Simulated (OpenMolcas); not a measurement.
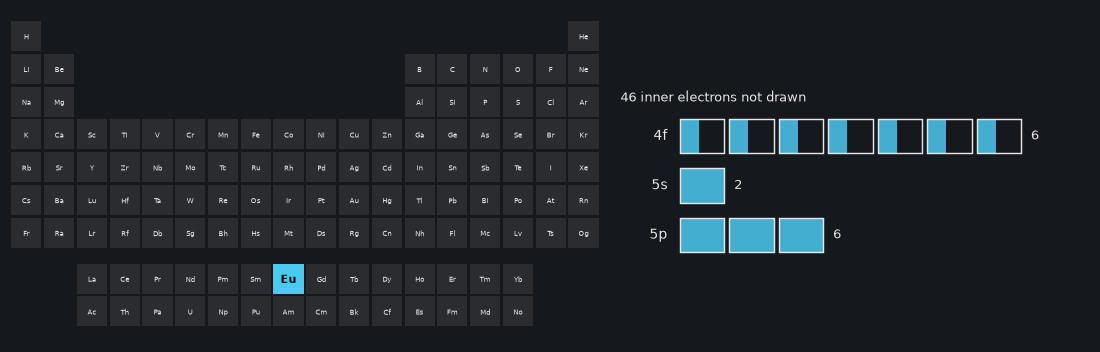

Left, the place of europium in the periodic table; right, the outer shells of the leading configuration of the lowest level: a box for each of the 2l + 1 orbitals, shaded by the share of the shell that is filled, with the electron count at the right.

**Multiconfigurational calculation: Eu³⁺ (part 1 of 2)**

- system: Eu³⁺, among 6 point charges of −1 e at 2.56 Å, trigonal antiprism (D3d), axial distortion 1.01, whose field is part of the energies.
- method: state-averaged CASSCF, active space 6 electrons in the shell 4f, basis ANO-RCC-VDZP, DKH2 scalar Hamiltonian, spin-orbit coupling by RASSI with atomic mean-field integrals (OpenMolcas)

## Log (extracts)
```
--- SEWARD ---
Basis set label: EU.ANO-RCC...7S6P4D2F1G.

      Electronic valence basis set:
      ------------------
      Associated Effective Charge  63.000000 au
      Associated Actual Charge     63.000000 au
      Nuclear Model: Point charge

      Shell  nPrim  nBasis  Cartesian Spherical Contaminant
         s      25       7        X
         p      22       6        X
         d      15       4                 X
         f      11       2                 X
         g       4       1                 X
                  Relativistic Douglas-Kroll-Hess integrals:
                    - DKH order of Hamiltonian: 2
                    - DKH order of Properties : 0
                  Atomic mean-field integrals
--- RASSCF ---
Wave function specifications:
      -----------------------------

      Number of closed shell electrons          54
      Number of electrons in active shells       6
      Max number of holes in RAS1 space          0
      Max nr of electrons in RAS3 space          0
      Number of inactive orbitals               27
      Number of active orbitals                  7
      Number of secondary orbitals              34
      Spin quantum number                      3.0
      State symmetry                             1
Orbital specifications:
      -----------------------

      Symmetry species                           1   2
                                                ag  au
      Frozen orbitals                            0   0
      Inactive orbitals                         15  12
      Active orbitals                            0   7
      RAS1 orbitals                              0   0
      RAS2 orbitals                              0   7
      RAS3 orbitals                              0   0
      Secondary orbitals                        21  13
      Deleted orbitals                           0   0
      Number of basis functions                 36  32
      Number of CSFs                             7
      Number of root(s) required                 7
      Iter CI   SX   CI       RASSCF       Energy    max ROT     max BLB   max BLB  Level Ln srch  Step   QN
          iter iter root      energy       change     param      element    value   shift minimum  type update
 Nr of preliminary CI iterations:   1
      Total energies have been shifted. Add               -10000.00 au
        1   1    7    0  -837.08809371    0.00E+00   9.34E-02   11  24 2 -2.96E-01*  0.00   0.00    SX    NO
        2   1    8    0  -837.19559977   -1.08E-01* -7.36E-02   12  25 1 -1.49E-01*  0.22   0.00    SX    NO
        3   1    7    0  -837.22371767   -2.81E-02* -5.32E-02    9  25 2  1.05E-01*  0.00   0.00    SX    NO
        4   1    8    0  -837.23211734   -8.40E-03*  4.30E-02   12  25 2  7.88E-02*  0.15   0.00    SX    NO
        5   1    8    0  -837.23871320   -6.60E-03*  1.68E-02    9  25 2  6.19E-02*  0.00   0.57    LS   YES
        6   1    7    0  -837.24825060   -9.54E-03* -1.79E-03    9  25 2  7.04E-03*  0.04   1.10    QN   YES
        7   1    6    0  -837.24833565   -8.51E-05*  1.12E-03   18  21 2 -4.26E-04*  0.05   0.98    QN   YES
        8   1    6    0  -837.24833585   -1.95E-07*  5.31E-04   18  21 2  3.74E-04*  0.05   0.52    LS   YES
        9   1    5    0  -837.24833675   -9.03E-07* -1.54E-05   12  25 2  1.02E-04*  0.05   1.00    QN   YES
       10   1    4    0  -837.24833676   -1.15E-08*  5.13E-06   12  25 2  7.98E-06   0.05   1.04    QN   YES
       11   1    4    0  -837.24833676   -1.22E-10   3.61E-06   13  22 2  1.90E-06   0.05   0.90    QN   YES
      Convergence after 11 iterations
       12   1    4    0  -837.24833676    7.28E-12   3.61E-06   12  25 2 -1.18E-06   0.05   0.90    QN   YES
      Natural orbitals and occupation numbers for root  1
      sym 2:  -0.000000   1.000000   1.000000   1.000000   1.000000   1.000000   1.000000
      Natural orbitals and occupation numbers for root  2
      sym 2:   1.000000   1.000000   1.000000   1.000000   1.000000   0.000000   1.000000
      Natural orbitals and occupation numbers for root  3
      sym 2:   1.000000  -0.000000   1.000000   1.000000   1.000000   1.000000   1.000000
::    RASSCF root number  1 Total energy: -10837.24881861
::    RASSCF root number  2 Total energy: -10837.24875098
::    RASSCF root number  3 Total energy: -10837.24875097
::    RASSCF root number  4 Total energy: -10837.24828497
::    RASSCF root number  5 Total energy: -10837.24808923
::    RASSCF root number  6 Total energy: -10837.24808923
::    RASSCF root number  7 Total energy: -10837.24757335
--- RASSCF ---
Wave function specifications:
      -----------------------------

      Number of closed shell electrons          54
      Number of electrons in active shells       6
      Max number of holes in RAS1 space          0
      Max nr of electrons in RAS3 space          0
      Number of inactive orbitals               27
      Number of active orbitals                  7
      Number of secondary orbitals              34
      Spin quantum number                      2.0
      State symmetry                             1
Orbital specifications:
      -----------------------

      Symmetry species                           1   2
                                                ag  au
      Frozen orbitals                            0   0
      Inactive orbitals                         15  12
      Active orbitals                            0   7
      RAS1 orbitals                              0   0
      RAS2 orbitals                              0   7
      RAS3 orbitals                              0   0
      Secondary orbitals                        21  13
      Deleted orbitals                           0   0
      Number of basis functions                 36  32
      Number of CSFs                           140
      Number of root(s) required               140
      Iter CI   SX   CI       RASSCF       Energy    max ROT     max BLB   max BLB  Level Ln srch  Step   QN
          iter iter root      energy       change     param      element    value   shift minimum  type update
 Nr of preliminary CI iterations:   1
        1   1    0    0-10837.02500094    0.00E+00   0.00E+00   18  31 2 -1.71E-02*  0.00   0.00    SX    NO
      Natural orbitals and occupation numbers for root  1
      sym 2:   0.773433   0.907064   0.925457   0.912506   0.781695   0.815977   0.883869
      Natural orbitals and occupation numbers for root  2
      sym 2:   0.782727   0.783463   0.865141   0.936695   0.935568   0.877041   0.819364
      Natural orbitals and occupation numbers for root  3
      sym 2:   0.950996   0.812350   0.821349   0.829972   0.821348   0.812351   0.951633
::    RASSCF root number  1 Total energy: -10837.13780595
::    RASSCF root number  2 Total energy: -10837.13780595
::    RASSCF root number  3 Total energy: -10837.13776736
::    RASSCF root number  4 Total energy: -10837.13762019
::    RASSCF root number  5 Total energy: -10837.13762019
::    RASSCF root number  6 Total energy: -10837.12230219
::    RASSCF root number  7 Total energy: -10837.12229448
::    RASSCF root number  8 Total energy: -10837.12229448
::    RASSCF root number  9 Total energy: -10837.12223708
::    RASSCF root number 10 Total energy: -10837.12223708
::    RASSCF root number 11 Total energy: -10837.12207247
::    RASSCF root number 12 Total energy: -10837.12205892
::    RASSCF root number 13 Total energy: -10837.12205892
::    RASSCF root number 14 Total energy: -10837.12181749
::    RASSCF root number 15 Total energy: -10837.12181103
::    RASSCF root number 16 Total energy: -10837.12181103
::    RASSCF root number 17 Total energy: -10837.12129077
::    RASSCF root number 18 Total energy: -10837.12129077
::    RASSCF root number 19 Total energy: -10837.12126324
::    RASSCF root number 20 Total energy: -10837.12126324
::    RASSCF root number 21 Total energy: -10837.12126286
::    RASSCF root number 22 Total energy: -10837.12121821
::    RASSCF root number 23 Total energy: -10837.11624677
::    RASSCF root number 24 Total energy: -10837.11614748
::    RASSCF root number 25 Total energy: -10837.11613739
::    RASSCF root number 26 Total energy: -10837.11613739
::    RASSCF root number 27 Total energy: -10837.11605488
::    RASSCF root number 28 Total energy: -10837.11605488
::    RASSCF root number 29 Total energy: -10837.11574167
::    RASSCF root number 30 Total energy: -10837.11574167
--- RASSCF ---
Wave function specifications:
      -----------------------------

      Number of closed shell electrons          54
      Number of electrons in active shells       6
      Max number of holes in RAS1 space          0
      Max nr of electrons in RAS3 space          0
      Number of inactive orbitals               27
      Number of active orbitals                  7
      Number of secondary orbitals              34
      Spin quantum number                      1.0
      State symmetry                             1
Orbital specifications:
      -----------------------

      Symmetry species                           1   2
                                                ag  au
      Frozen orbitals                            0   0
      Inactive orbitals                         15  12
      Active orbitals                            0   7
      RAS1 orbitals                              0   0
      RAS2 orbitals                              0   7
      RAS3 orbitals                              0   0
      Secondary orbitals                        21  13
      Deleted orbitals                           0   0
      Number of basis functions                 36  32
      Number of CSFs                           588
      Number of root(s) required               162
      Iter CI   SX   CI       RASSCF       Energy    max ROT     max BLB   max BLB  Level Ln srch  Step   QN
          iter iter root      energy       change     param      element    value   shift minimum  type update
 Nr of preliminary CI iterations:   1
        1   1    0    0-10837.01743766    0.00E+00   0.00E+00   18  31 2 -1.80E-02*  0.00   0.00    SX    NO
      Natural orbitals and occupation numbers for root  1
      sym 2:   0.847209   0.850302   0.860933   0.861638   0.860933   0.850302   0.868683
      Natural orbitals and occupation numbers for root  2
      sym 2:   0.847458   0.850385   0.868740   0.861995   0.858808   0.848919   0.863695
      Natural orbitals and occupation numbers for root  3
      sym 2:   0.847370   0.851126   0.863306   0.861342   0.869020   0.848367   0.859469
::    RASSCF root number  1 Total energy: -10837.04429891
::    RASSCF root number  2 Total energy: -10837.04429829
::    RASSCF root number  3 Total energy: -10837.04429829
::    RASSCF root number  4 Total energy: -10837.03896776
::    RASSCF root number  5 Total energy: -10837.03896476
::    RASSCF root number  6 Total energy: -10837.03896476
::    RASSCF root number  7 Total energy: -10837.03895449
::    RASSCF root number  8 Total energy: -10837.03895449
::    RASSCF root number  9 Total energy: -10837.03894001
::    RASSCF root number 10 Total energy: -10837.03892049
::    RASSCF root number 11 Total energy: -10837.03890064
::    RASSCF root number 12 Total energy: -10837.03890064
::    RASSCF root number 13 Total energy: -10837.03888447
::    RASSCF root number 14 Total energy: -10837.03888447
::    RASSCF root number 15 Total energy: -10837.03886647
::    RASSCF root number 16 Total energy: -10837.03886545
::    RASSCF root number 17 Total energy: -10837.03880694
::    RASSCF root number 18 Total energy: -10837.03880694
::    RASSCF root number 19 Total energy: -10837.03875029
::    RASSCF root number 20 Total energy: -10837.03874857
::    RASSCF root number 21 Total energy: -10837.03874857
::    RASSCF root number 22 Total energy: -10837.03874504
::    RASSCF root number 23 Total energy: -10837.03874504
::    RASSCF root number 24 Total energy: -10837.03874347
::    RASSCF root number 25 Total energy: -10837.03862998
::    RASSCF root number 26 Total energy: -10837.03862998
::    RASSCF root number 27 Total energy: -10837.03471919
::    RASSCF root number 28 Total energy: -10837.03469537
::    RASSCF root number 29 Total energy: -10837.03469537
::    RASSCF root number 30 Total energy: -10837.03467507
```

(Continued in part 2.) Outcome of the run: converged.

Run time: the OpenMolcas run behind this took 55 s (wall time) on one thread of Arm Neoverse V2. Command: `OMP_NUM_THREADS=1 MOLCAS_MEM=2252 MOLCAS_PROJECT=a pymolcas a.inp > a.log`. The host was shared, so the time is rough.
